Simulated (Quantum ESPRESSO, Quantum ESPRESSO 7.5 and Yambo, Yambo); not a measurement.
**Quasiparticle gap of BeTe (F-43m) in Yambo**

Wanted: ground state, empty states, screening and self-energy for BeTe (F-43m).

Program: Quantum ESPRESSO 7.5 and Yambo 5.3.0. Level of theory: PBE and many-body steps on it, plane waves. Results are calculated unless marked as measured.

**The experiments to reproduce.**

- Gap 2.8 eV: absolute (indirect, Gamma to X) gap, second literature value; film (quoted from earlier experiment) (quoted in “The band structure of BeTe - a combined experimental and theoretical study”, 1997, arxiv:cond-mat/9712266).

- Gap 2.7 eV: absolute (indirect, Gamma to X) gap; bulk crystal (quoted from earlier experiment) (quoted in “The band structure of BeTe - a combined experimental and theoretical study”, 1997, arxiv:cond-mat/9712266).

Report form: the programs' logs are mostly left out.

## Step 1: Set-up

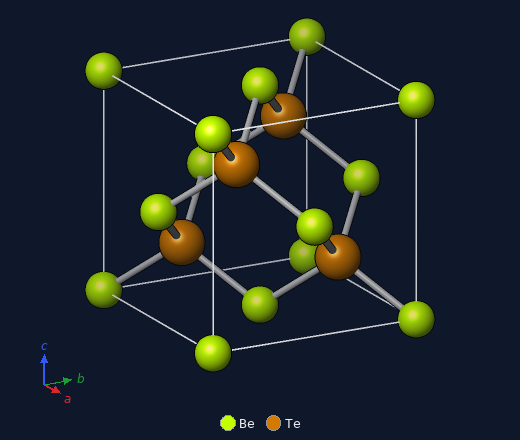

Start, viewed from a free direction; beryllium green, tellurium orange. This picture shows the conventional cell, with its axes. Bonds to atoms that aren't drawn are left out. Some periodic images of atoms are drawn too.

The cell and positions are those that the Materials Project relaxed with its own functionals (PBE, PBE+U or r2SCAN), kept fixed. Spin-orbit coupling is left out unless a step names it.

## Step 2: Ground state

This step: Quantum ESPRESSO 7.5; DFT, PBE, plane waves, norm-conserving pseudopotentials.

The ground-state density comes first.

The input, pw.in:

```
&control
  calculation = 'scf'
  prefix = 'x'
  outdir = 'o'
  pseudo_dir = 'pseudo'
/
&system
  ibrav = 0
  nat = 2
  ntyp = 2
  ecutwfc = 88.0
  nbnd = 19
  force_symmorphic = .true.
/
&electrons
  conv_thr = 1e-10
  electron_maxstep = 80
  mixing_beta = 0.5
/
ATOMIC_SPECIES
  Be 9.012 Be.upf
  Te 127.6 Te.upf
CELL_PARAMETERS angstrom
  -0.0000000000 2.8314587876 2.8314587876
  2.8314587876 0.0000000000 2.8314587876
  2.8314587876 2.8314587876 0.0000000000
ATOMIC_POSITIONS crystal
  Be 0.0000000000 0.0000000000 0.0000000000
  Te 0.7500000000 0.7500000000 0.7500000000
K_POINTS automatic
  6 6 6 0 0 0
```

Command:

```bash
OMP_NUM_THREADS=1 mpirun -n 4 pw.x -nk 4 -in pw.in > pw.out
```

Wall time 5.6 s (4 MPI ranks of Arm Neoverse V2, shared host); peak memory 0.28 GiB; 22 s of CPU time.

Numbers from this step:

- total energy: -8013.1641 eV
- gap: 2.027 eV
- k of the valence top: 0, 0, 0
- k of the conduction bottom: 0, -0.5, -0.5
- least direct gap: 3.645 eV

The gap is indirect, with the least direct gap 1.62 eV higher.

## Step 3: Bands along the symmetry lines

Levels along a band path, at the cheap level, show where the edges lie and whether the meshes to come will hold them.

The input, pw.in:

```
&control
  calculation = 'bands'
  prefix = 'x'
  outdir = 'o'
  pseudo_dir = 'pseudo'
/
&system
  ibrav = 0
  nat = 2
  ntyp = 2
  ecutwfc = 88.0
  nbnd = 20
  force_symmorphic = .true.
/
&electrons
  conv_thr = 1e-9
  electron_maxstep = 80
  diago_full_acc = .true.
  diago_thr_init = 5e-6
/
ATOMIC_SPECIES
  Be 9.012 Be.upf
  Te 127.6 Te.upf
CELL_PARAMETERS angstrom
  -0.0000000000 2.8314587876 2.8314587876
  2.8314587876 0.0000000000 2.8314587876
  2.8314587876 2.8314587876 0.0000000000
ATOMIC_POSITIONS crystal
  Be 0.0000000000 0.0000000000 0.0000000000
  Te 0.7500000000 0.7500000000 0.7500000000
K_POINTS crystal
  50
  0.00000000 0.00000000 0.00000000 1
  -0.06250000 -0.06250000 0.00000000 1
  -0.12500000 -0.12500000 0.00000000 1
  -0.18750000 -0.18750000 0.00000000 1
  -0.25000000 -0.25000000 0.00000000 1
  -0.31250000 -0.31250000 0.00000000 1
  -0.37500000 -0.37500000 0.00000000 1
  -0.43750000 -0.43750000 0.00000000 1
  -0.50000000 -0.50000000 0.00000000 1
  -0.48437500 -0.48437500 0.03125000 1
  -0.46875000 -0.46875000 0.06250000 1
  -0.45312500 -0.45312500 0.09375000 1
  -0.43750000 -0.43750000 0.12500000 1
  -0.42187500 -0.42187500 0.15625000 1
  -0.40625000 -0.40625000 0.18750000 1
  -0.39062500 -0.39062500 0.21875000 1
  -0.37500000 -0.37500000 0.25000000 1
  -0.37500000 0.00000000 0.37500000 1
  -0.32812500 0.00000000 0.32812500 1
  -0.28125000 0.00000000 0.28125000 1
  -0.23437500 0.00000000 0.23437500 1
  -0.18750000 0.00000000 0.18750000 1
  -0.14062500 0.00000000 0.14062500 1
  -0.09375000 0.00000000 0.09375000 1
  -0.04687500 0.00000000 0.04687500 1
  0.00000000 0.00000000 0.00000000 1
  0.00000000 0.00000000 0.06250000 1
  0.00000000 0.00000000 0.12500000 1
  0.00000000 0.00000000 0.18750000 1
  0.00000000 0.00000000 0.25000000 1
  0.00000000 0.00000000 0.31250000 1
  0.00000000 0.00000000 0.37500000 1
  0.00000000 0.00000000 0.43750000 1
  -0.00000000 -0.00000000 0.50000000 1
  -0.06250000 -0.03125000 0.46875000 1
  -0.12500000 -0.06250000 0.43750000 1
  -0.18750000 -0.09375000 0.40625000 1
  -0.25000000 -0.12500000 0.37500000 1
  -0.31250000 -0.15625000 0.34375000 1
  -0.37500000 -0.18750000 0.31250000 1
  -0.43750000 -0.21875000 0.28125000 1
  -0.50000000 -0.25000000 0.25000000 1
  -0.50000000 -0.28125000 0.21875000 1
  -0.50000000 -0.31250000 0.18750000 1
  -0.50000000 -0.34375000 0.15625000 1
  -0.50000000 -0.37500000 0.12500000 1
  -0.50000000 -0.40625000 0.09375000 1
  -0.50000000 -0.43750000 0.06250000 1
  -0.50000000 -0.46875000 0.03125000 1
  -0.50000000 -0.50000000 0.00000000 1
```

Run time: 4.7 s. Hardware: 4 MPI ranks; peak memory 0.24 GiB.

Numbers from this step:

* gap: 2.027 eV
* k of the valence top: 0, 0, 0
* k of the conduction bottom: -0.5, -0.5, 0
* least direct gap: 3.645 eV

The gap is 2.027 eV, as in the run before at this level.

The electronic bands at the labelled points (eV, zero at the top of the highest filled band):

| point | band 11 | band 12 | band 13 | band 14 | band 15 | band 16 | band 17 | band 18 |
| --- | --- | --- | --- | --- | --- | --- | --- | --- |
| Γ | -12.19 | 0.00 | 0.00 | 0.00 | 3.64 | 3.64 | 3.64 | 3.71 |
| X | -10.42 | -5.02 | -2.58 | -2.58 | 2.03 | 2.71 | 9.65 | 9.65 |
| U | -10.44 | -4.67 | -3.78 | -2.17 | 2.75 | 5.28 | 7.86 | 8.13 |
| jump to K | -10.44 | -4.67 | -3.78 | -2.17 | 2.75 | 5.28 | 7.86 | 8.13 |
| Γ | -12.19 | 0.00 | 0.00 | 0.00 | 3.64 | 3.64 | 3.64 | 3.71 |
| L | -10.89 | -5.43 | -1.10 | -1.10 | 3.05 | 4.62 | 4.62 | 7.84 |
| W | -10.39 | -4.50 | -3.60 | -3.12 | 5.30 | 5.54 | 5.60 | 6.15 |
| X | -10.42 | -5.02 | -2.58 | -2.58 | 2.03 | 2.71 | 9.65 | 9.65 |

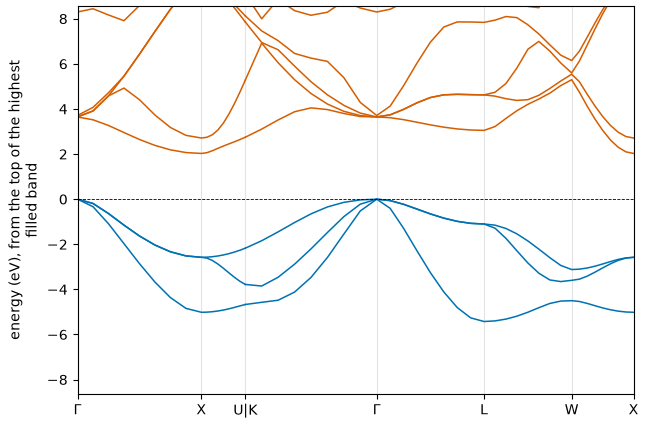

Electronic bands along the path; lines of filled and empty bands in two colours.

## Step 4: Empty states on the mesh, 4×4×4 mesh, 117 bands

The sums over transitions need many empty states on a uniform mesh; this step solves for them.

The input, pw.in:

```
&control
  calculation = 'nscf'
  prefix = 'x'
  outdir = 'o'
  pseudo_dir = 'pseudo'
/
&system
  ibrav = 0
  nat = 2
  ntyp = 2
  ecutwfc = 88.0
  nbnd = 117
  force_symmorphic = .true.
/
&electrons
  conv_thr = 1e-9
  electron_maxstep = 80
  diago_full_acc = .true.
  diago_thr_init = 5e-6
/
ATOMIC_SPECIES
  Be 9.012 Be.upf
  Te 127.6 Te.upf
CELL_PARAMETERS angstrom
  -0.0000000000 2.8314587876 2.8314587876
  2.8314587876 0.0000000000 2.8314587876
  2.8314587876 2.8314587876 0.0000000000
ATOMIC_POSITIONS crystal
  Be 0.0000000000 0.0000000000 0.0000000000
  Te 0.7500000000 0.7500000000 0.7500000000
K_POINTS automatic
  4 4 4 0 0 0
```

It took 8.1 s on 4 MPI ranks; peak memory 0.37 GiB; 32 s of CPU time.

This step gave:

| Property | Result |
| --- | --- |
| gap | 2.027 eV |
| k of the valence top | 0, 0, 0 |
| k of the conduction bottom | 0, -0.5, -0.5 |
| least direct gap | 3.645 eV |
| k points computed | 8 |
| lowest point of the top converged band, above the valence top | 86.6703 eV |

On this mesh the gap is 2.027 eV.

## Step 5: Conversion and set-up

This step: Yambo 5.3.0; conversion and set-up on PBE, plane waves, norm-conserving pseudopotentials.

The states are converted to the many-body program's format and the q mesh is built.

Command:

```bash
(cd o/x.save; p2y > p2y.log; mv SAVE ../..); yambo > setup.log
```

## Step 6: Screening and self-energy, 4×4×4 mesh, 117 bands, screening to 197.3 eV

Now the one-shot GW correction: screening in the RPA, then the self-energy of the levels asked for.

This step: G0W0 on PBE, plane waves, norm-conserving pseudopotentials.

The input, gw1.in:

```
HF_and_locXC
gw0
dyson
ppa
em1d
rim_cut
RandQpts= 1000000
RandGvec= 1 RL
EXXRLvcs= 88 Ry
VXCRLvcs= 352 Ry
Chimod= "HARTREE"
% BndsRnXp
 1 | 117 |
%
NGsBlkXp= 14.5 Ry
% LongDrXp
 1 | 1 | 1 |
%
% GbndRnge
 1 | 117 |
%
DysSolver= "n"
ExtendOut
PPAPntXp= 27.21138 eV
% QPkrange
 1 | 1 | 13 | 16 |
 7 | 7 | 13 | 16 |
%
```

Command:

```bash
OMP_NUM_THREADS=1 mpirun -n 4 yambo -F gw1.in -J gw1 -C gw1 > gw1.log
```

This step gave:

```yaml
g0w0_gap_on_the_points_computed: 2.806 eV
starting_gap_on_the_mesh: 2.027 eV
k_of_the_valence_top: 0, 0, 0
k_of_the_conduction_bottom: 0, -0.5, -0.5
least_direct_g0w0_gap_on_the_computed_points: 4.682 eV
z_at_the_valence_top: 0.8054
z_at_the_conduction_bottom: 0.8174
```

The gap on the mesh goes from 2.03 eV to 2.81 eV, a correction of +0.78 eV.

Limits: finite bands, cutoff and mesh; no spin-orbit coupling; coarse k mesh. v1 is the top filled band, c1 the lowest empty one. The levels before and after the correction (eV, zero at the valence-band top of each column):

|  | conduction bottom | valence top |
| --- | --- | --- |
| Kohn-Sham | 2.03 | 0.00 |
| G0W0 | 2.81 | 0.00 |

|  | level | energy (eV) |
| --- | --- | --- |
| Kohn-Sham | Γ v2-v1 | 0.000 |
| Kohn-Sham | Γ c1-c2 | 3.645 |
| Kohn-Sham | (0 -0.5 -0.5) v2-v1 | -2.578 |
| Kohn-Sham | (0 -0.5 -0.5) c1 | 2.027 |
| Kohn-Sham | (0 -0.5 -0.5) c2 | 2.711 |
| G0W0 | Γ v2-v1 | 0.000 |
| G0W0 | Γ c1-c2 | 4.682 |
| G0W0 | (0 -0.5 -0.5) v2-v1 | -2.767 |
| G0W0 | (0 -0.5 -0.5) c1 | 2.806 |
| G0W0 | (0 -0.5 -0.5) c2 | 3.577 |

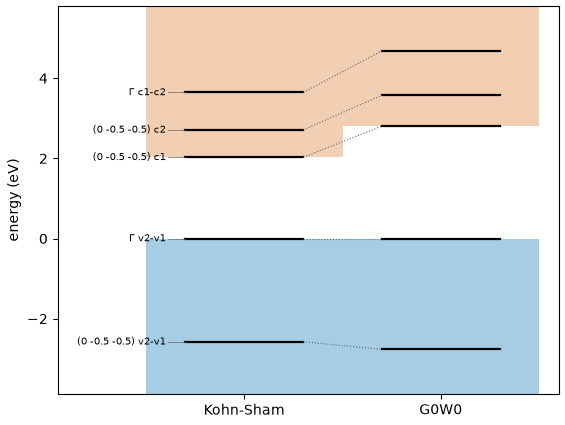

Levels before and after the correction. Shaded: valence and conduction bands.

## Step 7: Where the time went

Times are wall times on the hardware named with each run, good to a factor of about two.

| step | time | memory (GiB) |
| --- | --- | --- |
| ground state | 5.6 s | 0.28 |
| bands along the symmetry lines | 4.7 s | 0.24 |
| empty states on the mesh | 8.1 s | 0.37 |

## Step 8: Results

* PBE gap: 2.03 eV, indirect
* G0W0 gap on the mesh: 2.81 eV
* GW settings: 4×4×4 mesh, 117 bands, screening to 197.3 eV, Godby-Needs plasmon pole
* known limits: not at the basis limit; no spin-orbit coupling; coarse k mesh

What this shows: G0W0 moves the gap on the mesh from 2.03 eV to 2.81 eV (+0.78 eV), with Z of 0.81 and 0.82 at the edges. Only 2 of the mesh's irreducible points were corrected, so a valley elsewhere could overtake. The dearest step here is «screening and self-energy». Against experiment, by G0W0@PBE: the gap of 2.81 eV lies +0.01 eV from the measured 2.8 eV (indirect, quoted 1997); the gap of 2.81 eV lies +0.11 eV from the measured 2.7 eV (indirect, quoted 1997). The calculation has static nuclei and no excitons; a measured gap holds zero-point and thermal motion, which mostly lowers it. With atoms this heavy the missing spin-orbit coupling can matter too. Bands and cutoff are finite, so the gap is not at the basis limit. The miss can reach some tenths of an eV and take either sign; the mesh is an error of its own. In the G0W0 run levels were corrected at 2 k points alone, so a gap called «on the mesh» is the least over those, and an edge elsewhere would be missed. The 4×4×4 mesh is coarse for this cell, which bears on the long-range parts of exchange and screening.

[Paths, hosts, dates, memory and timing lines, banners, echoed tables and standing remarks are left out of the program output.]

[Logs are printed without paths, hosts, clocks, repeated set-up lines and the standing remarks that a program may print on its own settings, such as how far it seeks lower states.]

[Runs of the session that timed out or met a known fault of the program may be left out.]

[Hosts, paths, dates, database ids (printed as entryN), source tags and the programs' standing remarks are cut or masked in the printed files.]
